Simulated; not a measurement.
# Which axis? Three views of LaGaO₃

LaGaO₃ in the tetragonal space group I4/mcm, with a = 5.450 Å and c = 7.834 Å. The picture shows the structure after relaxing cell and atoms with PBEsol.

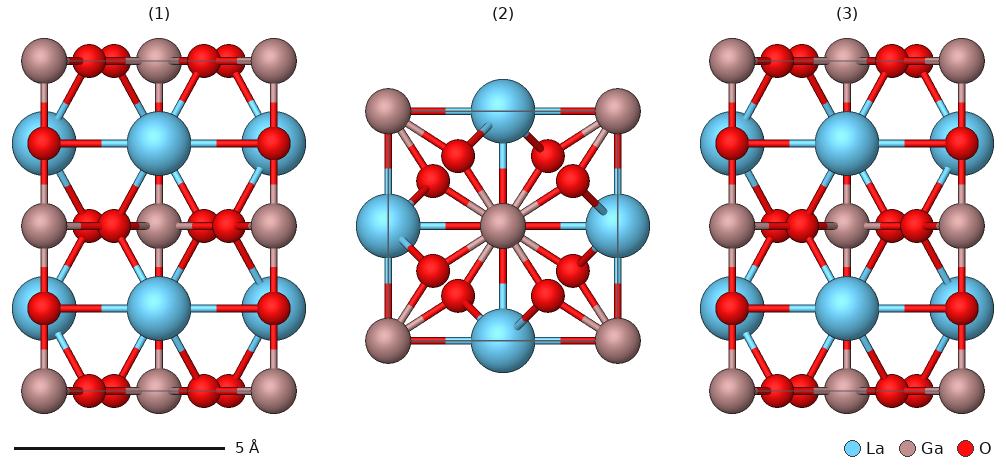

## Read from the plot

1. Which panel looks down c?

## Answers

1. Panel (2). Down c the outline of a tetragonal cell is a square, 5.45 Å on a side. The other two show rectangles of 5.45 by 7.83 Å.

Atoms that lie behind one another merge in such a view: the 45 balls drawn show at 27 places down a, 27 places down b and 17 places down c.

The run says nothing on whether this crystal structure is the stable one.

Cost of the run (cell relaxation, PBEsol, LaGaO3, 10 atoms, k-mesh 6×6×6, cutoff 420 eV): 8.9 s of wall time on 4 threads of Arm Neoverse V1, shared host.
